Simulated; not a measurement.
# SiC (P6_3mc): Si_i (6-fold void), q = 0, part 2 of 2

One charge state (0) of a self-interstitial in SiC (P6_3mc), run in a cell of 108 host atoms with 1 Si put in.

Plane-wave PAW DFT, r2SCAN; relaxation and single points of a defect supercell.

So far: Set-up; Relaxing the atoms, r2SCAN.

## (3) Single point on the relaxed structure

Level of this step: plane-wave PAW DFT, r2SCAN; single point of a neutral defect supercell on the structure relaxed with r2SCAN; PAW set soft_1.

The relaxed structure is kept and the sampling changed to a 2×2×2 shifted mesh. This run also reports how far each state near the gap is spread.

The sampling is now a 2×2×2 shifted mesh.

The input, q0.point/input.yaml:

```yaml
crystal:
  checkpoint: "../q0.relax.run"
  host: checkpoint
basis:
  ecutwfc: 500
  xc_grid: 2
hamiltonian:
  xc: r2scan
  pseudopotentials: { kind: paw, paw: { folder: soft_1 } }
kpoints:
  mp_grid: { grid: [2, 2, 2], shift: [0.5, 0.5, 0.5] }
scf:
  occupations: { method: fermi_dirac, width: 0.01 }
  max_iter: 80
output:
  forces: true
  eigenvalues: true
  charged_corrections:
    epsilon: [7.09, 7.09, 7.35]
    static_epsilon: [10.43, 10.43, 10.95]
    defect_position: [0.111111, 0.222222, 0.437048]
  eigenstates: { localisation: true }
  populations: true
  band_densities: [{ bands: [v1, v1] }, { bands: [c1, c1] }]
  write_density: true
  write_potential: true
  volumetric_format: npy
checkpoint:
  read: "../q0.relax.run"
  write: "../q0.point.run"
  compress: false
  write_wavefunctions: false
  write_every: 100000
```

Started as:

```sh
$ dft run input.yaml --threads 4 --pin off --max-ram 15073MiB --backend cpu --events-out ev --progress --plain --runs-dir out
```

Numbers of over 12 decimals in the logs are rounded to 6 here.

Output:

```text
[...]
crystal.checkpoint: the structure is that of <dir>, a `relax` run, at its step 8: its result, under r2scan at a charge of 0 e; 109 atoms read, 0 with a starting moment; crystal.structure_sha256 for this input is
[...]
Crystal: 109 atoms, lattice volume = 1116.095 Å³
Basis set: ecut = 500 eV, 28399 PW (Γ), exchange–correlation on 144×144×240 points (8 copies of the dense FFT grid, shifted against one another)
Bands: 327, of which v1, the nominal top of the filled ones, is band 218 counted from 1 (217 counted from 0)
Symmetry: 1 space group operations
[...]
k-points: 4 of 8 (time reversal used)
[...]
SCF iter   7: F=-48760.738748 eV  HF=-48760.738748 eV  |F-HF|=1.53e-8  |Δ(HF+E_count)|=   1.27e-7  Δρ=1.46e-6  dr2=3.74e-8  dr2_τ=2.14e-9  ethr=2.29e-11  ⟨swp⟩=13.8  Hψ=9964  notcnv=0
SCF 1 converged in 7 iterations: F = -48760.738748 eV  dr2 = 3.74e-8
[...]
SCF converged after 7 iterations
Free energy (F): -48760.738748 eV
[...]
Internal energy: -48760.738696 eV  (E = F + TS)
E sigma→0 (E₀):  -48760.738722 eV
Entropy (-TS):   -0.000052 eV (-0.000 meV/atom)
Fermi energy:    12.196630 eV
[...]
--- Forces (eV/Å), atoms counted from 1 ---
  atom   1  Si     0.05687449    -0.02622796     0.05123128
  atom   2  Si    -0.40158428     0.27442889     0.27878317
  [... 2 atoms left out ...]
  atom   5  Si     0.13085998     0.01677529    -0.05395569
  [... 2 atoms left out ...]
  atom   8  C      0.17300198    -0.00756866     0.05561177
  [... 2 atoms left out ...]
  atom  11  C      0.00206365     0.00864942     0.07614873
  [... 5 atoms left out ...]
  atom  17  Si     0.07035767    -0.04012596    -0.07400073
  [... 2 atoms left out ...]
  atom  20  C      0.15259447    -0.09583251     0.07268770
  [... 2 atoms left out ...]
  atom  23  C      0.03100965     0.01870967    -0.08916149
  [... 29 atoms left out ...]
  atom  53  Si     0.02947706    -0.10252960    -0.05470374
  [... 2 atoms left out ...]
  atom  56  C      0.19290465    -0.01214618     0.04907260
  [... 26 atoms left out ...]
  atom  83  C      0.00850871     0.05510494    -0.11771452
  [... 25 atoms left out ...]
  atom 109  Si     0.09343965    -0.08057408    -0.25324713
  max |Σ_I F_I| component: 1.66e-2 eV/Å
--- Band table (eV) ---
[...]
[... further k-points left out ...]
--- Löwdin populations: 109 sites ---
  site symbol       q [e]
     0     Si      2.9320
     1     Si      2.9375
  [... 2 atoms left out ...]
     4     Si      2.9686
  [... 2 atoms left out ...]
     7      C      4.9296
  [... 2 atoms left out ...]
    10      C      4.9555
  [... 5 atoms left out ...]
    16     Si      2.9693
  [... 2 atoms left out ...]
    19      C      4.9210
  [... 2 atoms left out ...]
    22      C      4.9606
  [... 29 atoms left out ...]
    52     Si      2.9684
  [... 2 atoms left out ...]
    55      C      4.9317
  [... 26 atoms left out ...]
    82      C      4.9612
  [... 25 atoms left out ...]
   108     Si      3.2781
  spilling = 0.011325 (of n_electrons = 436.000000)
--- Band densities, each state counted as filled ---
  window                                       electrons  max residual (eV)  cut levels
  bands: [v1, v1]                               2.000000             3.3e-9           0
  bands: [c1, c1]                               2.000000             1.1e-4           0
```

Wall time 3.5 min (4 threads of Arm Neoverse V2, shared host); peak memory 8.1 GiB.

Under r2SCAN at a 2×2×2 shifted mesh the largest force component on this structure is 0.47 eV/Å, so it isn't at rest in these settings.

From eigenstates.tsv, first k-point; energies on the run's zero. The participation number counts the atoms that a state is spread over, of 109; bands count from 0.

```tsv
spin	band	energy (eV)	occupation	participation	largest share on	share
both	212	9.028	2.00	70.4	C67	0.03
both	213	9.065	2.00	70.0	C33	0.03
both	214	9.174	2.00	64.0	C103	0.03
both	215	9.288	2.00	71.9	C103	0.02
both	216	10.716	2.00	13.6	Si109	0.23
both	217	12.112	2.00	66.1	Si2	0.04
both	218	12.353	0.00	71.3	Si14	0.03
both	219	12.504	0.00	75.3	Si5	0.03
both	220	12.687	0.00	83.0	Si17	0.02
both	221	12.965	0.00	90.6	Si14	0.03
both	222	13.315	0.00	85.4	Si53	0.03
```

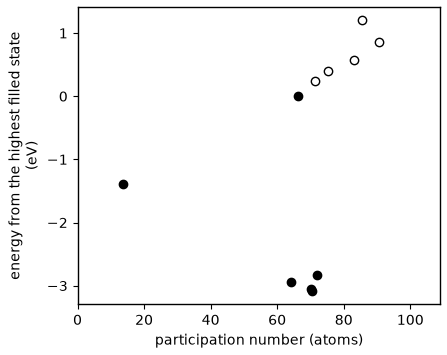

States next to the filling edge at the first k-point: energy against spread. Filled marks are occupied, open marks empty.

Under r2SCAN at the first k-point of a 2×2×2 shifted mesh, the highest filled state is spread over 66 of 109 atoms, and the lowest empty one, 0.24 eV above it, is spread over 71 of 109 atoms.

Valence electrons by atom (Löwdin), nearest atoms first, with the excess over far atoms of the same element, which can also hold differences between inequivalent host sites (the log counts sites from 0):

```tsv
atom	distance from the centre (Å)	electrons	excess
Si109	0.41	3.278	0.335
C56	2.00	4.932	-0.050
C8	2.02	4.930	-0.053
C20	2.05	4.921	-0.061
Si53	2.07	2.968	0.026
Si5	2.08	2.969	0.026
Si17	2.09	2.969	0.027
C11	2.44	4.956	-0.027
```

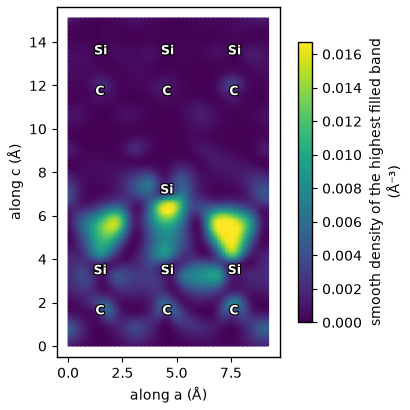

Smooth density of the highest filled band in the ac plane at fractional y = 0.222, through the centre, with atoms of Si and C within 0.45 Å of it.

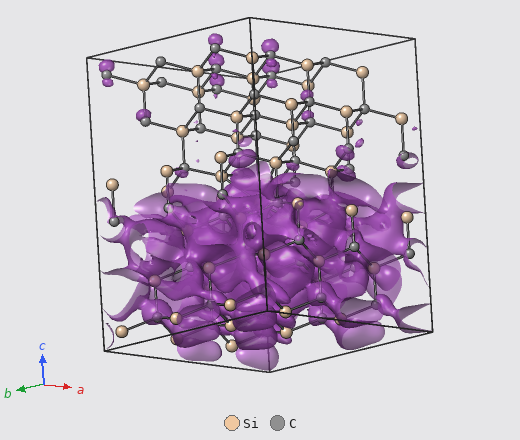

Surface of smooth density of the highest filled band = 0.0023 Å⁻³, which holds about 70 % of the integral of its size.

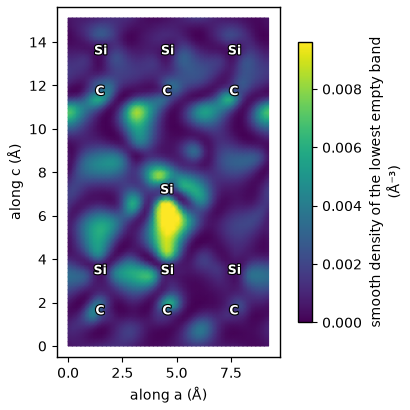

Smooth density of the lowest empty band in the ac plane at fractional y = 0.222, through the centre, with atoms of Si and C within 0.45 Å of it.

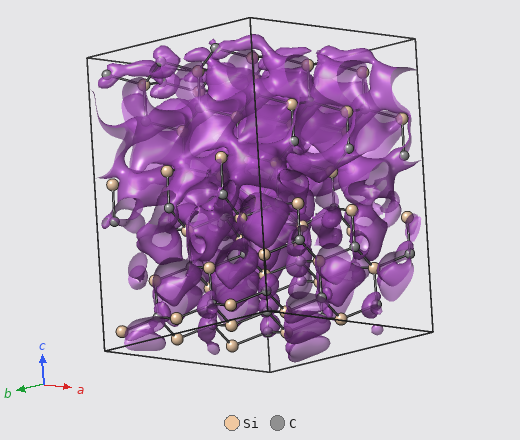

Surface of smooth density of the lowest empty band = 0.0019 Å⁻³, which holds about 70 % of the integral of its size.

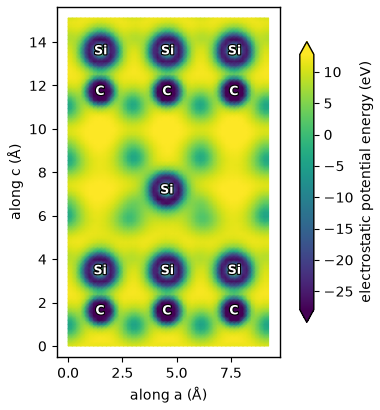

Electrostatic potential energy in the ac plane at fractional y = 0.222, through the centre, with atoms of Si and C within 0.45 Å of it. With pseudopotentials it is smooth inside the atoms' cores, unlike the true potential.

From the caveats of place-levels on the r2SCAN run of this state at a 2×2×2 shifted mesh, each cut to its opening words:

- charge 0: its alignment with the host at atomic sites is doubtful: the mean over the far sites moves by -0.1673 eV from their farther parts to their nearer, more than [...]
- charge 0: its sublattices stand up to 0.0578 Å off the host's, which by the two runs' forces adds about +0.05 eV to its energy against the host's, and moves the band [...]

## (4) What came out

```yaml
charge: 0
total_moment: none, the run has no spin polarisation
energy_gained_in_the_first_finished_relaxation_of_this_state_as_set_up: 8.45 eV, from the start as set up
largest_displacement_from_the_places_given_at_the_start: 0.41 Å
neighbours_of_si109: C 1.85, C 1.86, C 1.87, Si 2.31, Si 2.31, Si 2.32, Si 2.34, Si 2.35, Si 2.36 Å
highest_filled_state_at_the_first_k_point: spread over 66 of 109 atoms
lowest_empty_state_at_the_first_k_point: 0.24 eV above it, spread over 71 of 109 atoms
```

In words: At charge 0 the cell relaxes by 8.45 eV from its start (a figure that depends in part on that start) in its first finished relaxation; after the last one (r2SCAN) atoms stand up to 0.41 Å from the places given at the start; at the first k-point the highest filled state is spread over 66 of 109 atoms and the lowest empty one lies 0.24 eV above it. place-levels (r2SCAN) holds charge 0 at 0 μB (lowest) and 2 μB (0.16 eV over the lowest), and puts (+1/0) at 2.32 eV above the valence top, with a gap of 2.37 eV. The energy fell by 8.452 eV from the randomly displaced start; against the sites as typed, Si109 ends farthest off, by 0.41 Å, once the mean shift is taken out. What this leaves open: r2SCAN makes the gap too small and tends to spread out bound carriers; force components of up to 0.47 eV/Å remain in a run at the final settings.

[Logs are printed without paths, hosts, clocks, repeated set-up lines and the standing remarks that a program may print on its own settings, such as how far it seeks lower states.]

[Hosts, paths, dates, database ids (printed as entryN), source tags and the programs' standing remarks are cut or masked in the printed files.]

[A defect's name tells the site on which it was built; relaxed atoms can leave that site.]

[For some hosts the program warned that the k-mesh of the response run may be too coarse for force constants and the static dielectric constant; such warnings are not shown here.]
